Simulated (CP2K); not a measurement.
**PBE/TZV2P-MOLOPT-PBE-GTH (core potential) run of C5H6 (2-methyl-1-buten-3-yne)**

Aim: the energy change on altering one bond length of C5H6 (2-methyl-1-buten-3-yne) at PBE/TZV2P-MOLOPT-PBE-GTH (core potential), from 2 runs. 

Program for the calculation: CP2K 2026.2.

**The experiment to reproduce.**

From NIST CCCBDB, for the gas: dipole moment 0.51 D.

The runs below are set against these values where they give the same quantity.

## Step 1: Starting point

The species is C5H6 (11 atoms), meant as a singlet with charge 0. As SMILES, `C#CC(=C)C`. The shape is that of a PBE0-D4/def2-TZVP optimisation.

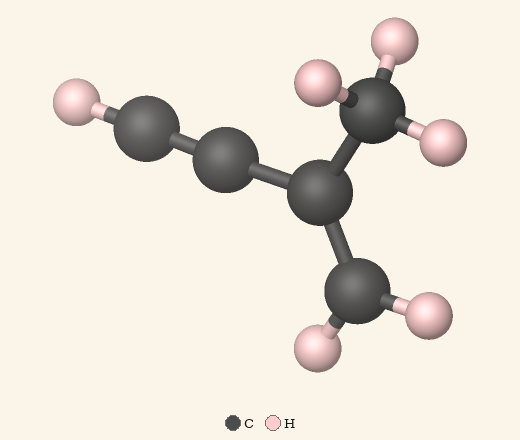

The structure, seen from a chosen angle (carbon dark grey, hydrogen pink).

## Step 2: The energy at PBE/TZV2P-MOLOPT-PBE-GTH (core potential)

job.inp reads:

```
&GLOBAL
    PROJECT job
    RUN_TYPE ENERGY
    PRINT_LEVEL MEDIUM
&END

&FORCE_EVAL
    METHOD QS
    &DFT
        BASIS_SET_FILE_NAME BASIS_MOLOPT_UZH
        POTENTIAL_FILE_NAME POTENTIAL_UZH
        &QS
            METHOD GPW
            EPS_DEFAULT 1.0E-10
        &END
        &MGRID
            CUTOFF 400
            REL_CUTOFF 50
            NGRIDS 4
        &END
        &POISSON
            PERIODIC NONE
            POISSON_SOLVER MULTIPOLE
        &END
        &SCF
            SCF_GUESS ATOMIC
            EPS_SCF 1.0E-06
            MAX_SCF 80
            ADDED_MOS 10
            &DIAGONALIZATION
                ALGORITHM STANDARD
            &END
            &MIXING
                METHOD DIRECT_P_MIXING
                ALPHA 0.4
            &END
        &END
        &XC
            &XC_FUNCTIONAL PBE
            &END
        &END
        &PRINT
            &MOMENTS
                PERIODIC F
                REFERENCE COM
                MAX_MOMENT 1
            &END
            &MO ON
                ENERGIES T
                OCCUPATION_NUMBERS T
                NDIGITS 6
                &EACH
                    QS_SCF 0
                &END
                ADD_LAST NUMERIC
            &END
            &HIRSHFELD OFF
            &END
        &END
    &END
    &SUBSYS
        &CELL
            ABC 10.7 11.7 9.5
            PERIODIC NONE
        &END
        &COORD
            UNIT bohr
            C     -2.5418706     3.3365004     1.9343237
            C     -1.4866475     1.5798110     0.9503433
            C     -0.1379500    -0.4495658    -0.1993661
            C     -1.3575792    -2.4745964    -1.0788446
            C      2.6767971    -0.1515560    -0.3456309
            H     -3.5014735     4.8768162     2.8007631
            H     -0.3305131    -4.0162349    -1.9524650
            H     -3.3926253    -2.6339003    -0.9459969
            H      3.4820094     0.0759670     1.5429614
            H      3.1722832     1.5401268    -1.4218299
            H      3.5415357    -1.7910824    -1.2455185
        &END
        &TOPOLOGY
            &CENTER_COORDINATES
            &END
        &END
        &KIND C
            BASIS_SET TZV2P-MOLOPT-PBE-GTH-q4
            POTENTIAL GTH-PBE-q4
        &END
        &KIND H
            BASIS_SET TZV2P-MOLOPT-PBE-GTH-q1
            POTENTIAL GTH-PBE-q1
        &END
    &END
&END
```

Command:

```sh
OMP_NUM_THREADS=1 cp2k.psmp -i job.inp -o job.out
```

Standard output, cut to the lines that bear on the results:

```text
CP2K| version string:                                       CP2K version 2026.2
[...]
 GLOBAL| Method name                                                        CP2K
[...]
 GLOBAL| Run type                                                         ENERGY
[...]
 DFT| Spin restricted Kohn-Sham (RKS) calculation                            RKS
 DFT| Multiplicity                                                             1
[...]
 DFT| Charge                                                                   0
[...]
 FUNCTIONAL| PBE:
 QS| Method:                                                                 GPW
[...]
 QS| Density cutoff [a.u.]:                                                200.0
[...]
 QS| Relative density cutoff [a.u.]:                                        25.0
[...]
                             - Atoms:                                         11
[...]
                             - Spherical basis functions:                    229
[...]
 Number of electrons:                                                         26
[...]
     1 P_Mix/Diag. 0.40E+00    1.2     0.81714615       -31.1854504613 -3.12E+01
[...]
    16 DIIS/Diag.  0.95E-06    1.4     0.00000091       -31.9138466733 -2.20E-12
  *** SCF run converged in    16 steps ***
[...]
  Overlap energy of the core charge distribution:               0.00001779163730
  Self energy of the core charge distribution:                -75.09640236410483
  Core Hamiltonian energy:                                     23.77196644848217
  Hartree energy:                                              30.18020665476117
  Exchange-correlation energy:                                -10.76963520407496
  Total energy:                                               -31.91384667329914
[...]
                     Mulliken Population Analysis
 #  Atom  Element  Kind  Atomic population                           Net charge
       1     C        1          4.181888                             -0.181888
       2     C        1          4.022029                             -0.022029
       3     C        1          3.651215                              0.348785
       4     C        1          4.046365                             -0.046365
       5     C        1          3.938148                              0.061852
       6     H        2          0.957645                              0.042355
       7     H        2          1.046637                             -0.046637
       8     H        2          1.023749                             -0.023749
       9     H        2          1.036202                             -0.036202
      10     H        2          1.036061                             -0.036061
      11     H        2          1.060061                             -0.060061
 # Total charge                             26.000000                 -0.000000
[...]
  Dipole moment [Debye]
    X=  0.5307786E+00 Y= -0.1770316E+00 Z= -0.1458292E+00  Total=      0.5782147
 ENERGY| Total FORCE_EVAL ( QS ) energy [hartree]            -31.913846673299140
[...]
```

It took 23 s on 1 thread of Arm Neoverse V2, shared host; peak memory 0.95 GiB.

## Step 3: The distorted shape, same level

molecule.xyz reads:

```xyz
11

C     -1.701933     2.302525     1.327786
C     -1.143533     1.372925     0.807086
C     -0.073000    -0.237900    -0.105500
C     -0.718400    -1.309500    -0.570900
C      1.416500    -0.080200    -0.182900
H     -2.209733     3.117625     1.786286
H     -0.174900    -2.125300    -1.033200
H     -1.795300    -1.393800    -0.500600
H      1.842600     0.040200     0.816500
H      1.678700     0.815000    -0.752400
H      1.874100    -0.947800    -0.659100
```

gas.inp reads:

```
&GLOBAL
   PROJECT gas
   RUN_TYPE ENERGY
   PRINT_LEVEL MEDIUM
&END GLOBAL

&FORCE_EVAL
   METHOD QUICKSTEP
   &DFT
      BASIS_SET_FILE_NAME BASIS_MOLOPT_UZH
      POTENTIAL_FILE_NAME POTENTIAL_UZH
      # Quickstep
      &QS
         METHOD GPW
         EPS_DEFAULT 1.0E-10
      &END QS
      &MGRID
         CUTOFF 400
         REL_CUTOFF 50
         NGRIDS 4
      &END MGRID
      &POISSON
         PERIODIC NONE
         POISSON_SOLVER MULTIPOLE
      &END POISSON
      # SCF settings
      &SCF
         SCF_GUESS ATOMIC
         EPS_SCF 1.0E-06
         MAX_SCF 80
         ADDED_MOS 10
         &DIAGONALIZATION
            ALGORITHM STANDARD
         &END DIAGONALIZATION
         &MIXING
            METHOD BROYDEN_MIXING
            ALPHA 0.3
            NBUFFER 4
         &END MIXING
      &END SCF
      # exchange and correlation
      &XC
         &XC_FUNCTIONAL PBE
         &END XC_FUNCTIONAL
      &END XC
      # extra output
      &PRINT
         &MOMENTS
            PERIODIC F
            REFERENCE COM
            MAX_MOMENT 1
         &END MOMENTS
         &MO ON
            ENERGIES T
            OCCUPATION_NUMBERS T
            NDIGITS 6
            &EACH
               QS_SCF 0
            &END EACH
            ADD_LAST NUMERIC
         &END MO
         &HIRSHFELD OFF
         &END HIRSHFELD
      &END PRINT
   &END DFT
   # structure
   &SUBSYS
      &CELL
         ABC 11.1 12.2 9.8
         PERIODIC NONE
      &END CELL
      &TOPOLOGY
         COORD_FILE_NAME molecule.xyz
         COORD_FILE_FORMAT XYZ
         &CENTER_COORDINATES
         &END CENTER_COORDINATES
      &END TOPOLOGY
      &KIND C
         BASIS_SET TZV2P-MOLOPT-PBE-GTH-q4
         POTENTIAL GTH-PBE-q4
      &END KIND
      &KIND H
         BASIS_SET TZV2P-MOLOPT-PBE-GTH-q1
         POTENTIAL GTH-PBE-q1
      &END KIND
   &END SUBSYS
&END FORCE_EVAL
```

Command:

```sh
OMP_NUM_THREADS=1 cp2k.psmp -i gas.inp -o gas.out
```

Standard output, cut to the lines that bear on the results:

```text
CP2K| version string:                                       CP2K version 2026.2
[...]
 GLOBAL| Method name                                                        CP2K
[...]
 GLOBAL| Run type                                                         ENERGY
[...]
 DFT| Spin restricted Kohn-Sham (RKS) calculation                            RKS
 DFT| Multiplicity                                                             1
[...]
 DFT| Charge                                                                   0
[...]
 FUNCTIONAL| PBE:
 QS| Method:                                                                 GPW
[...]
 QS| Density cutoff [a.u.]:                                                200.0
[...]
 QS| Relative density cutoff [a.u.]:                                        25.0
[...]
                             - Atoms:                                         11
[...]
                             - Spherical basis functions:                    229
[...]
 Number of electrons:                                                         26
[...]
     1 NoMix/Diag. 0.30E+00    1.3     0.80937179       -30.9918301794 -3.10E+01
[...]
    27 Broy./Diag. 0.30E+00    1.6     0.00000083       -31.8074754338  4.54E-06
  *** SCF run converged in    27 steps ***
[...]
  Overlap energy of the core charge distribution:               0.00001768293161
  Self energy of the core charge distribution:                -75.09640236410483
  Core Hamiltonian energy:                                     23.24688723538636
  Hartree energy:                                              30.61954087579361
  Exchange-correlation energy:                                -10.57751886385490
  Total energy:                                               -31.80747543384815
[...]
  Dipole moment [Debye]
    X=  0.1433922E+01 Y= -0.1417032E+01 Z= -0.8600701E+00  Total=      2.1917651
 ENERGY| Total FORCE_EVAL ( QS ) energy [hartree]            -31.807475433848154
[...]
```

Wall time 44 s (1 thread of Arm Neoverse V2, shared host); peak memory 1.4 GiB.

## Step 4: Summary of results

Level: PBE/TZV2P-MOLOPT-PBE-GTH (core potential).

| quantity | value |
| --- | --- |
| first shape: total energy | -31.91385 Eh |
| first shape: dipole moment | 0.58 D |
| first shape: HOMO energy | -5.92 eV |
| first shape: LUMO energy | -1.63 eV |
| first shape: HOMO–LUMO gap | 4.29 eV |
| distorted shape: total energy | -31.80748 Eh |
| distorted shape: dipole moment | 2.19 D |
| distorted shape: HOMO energy | -6.42 eV |
| distorted shape: LUMO energy | -2.54 eV |
| distorted shape: HOMO–LUMO gap | 3.88 eV |
| energy change with the C2–C3 bond stretched from 1.426 to 2.139 Å | 2.895 eV |

What this shows: With the C2–C3 bond stretched from 1.426 to 2.139 Å the energy rises by 2.89 eV (279 kJ/mol). The first shape isn't relaxed at this level, so the change isn't measured from a minimum. A restricted reference can't describe the breaking bond well at this length. The measured dipole moment is 0.51 D (NIST CCCBDB); the computed value is 0.07 D (13 %) too high.
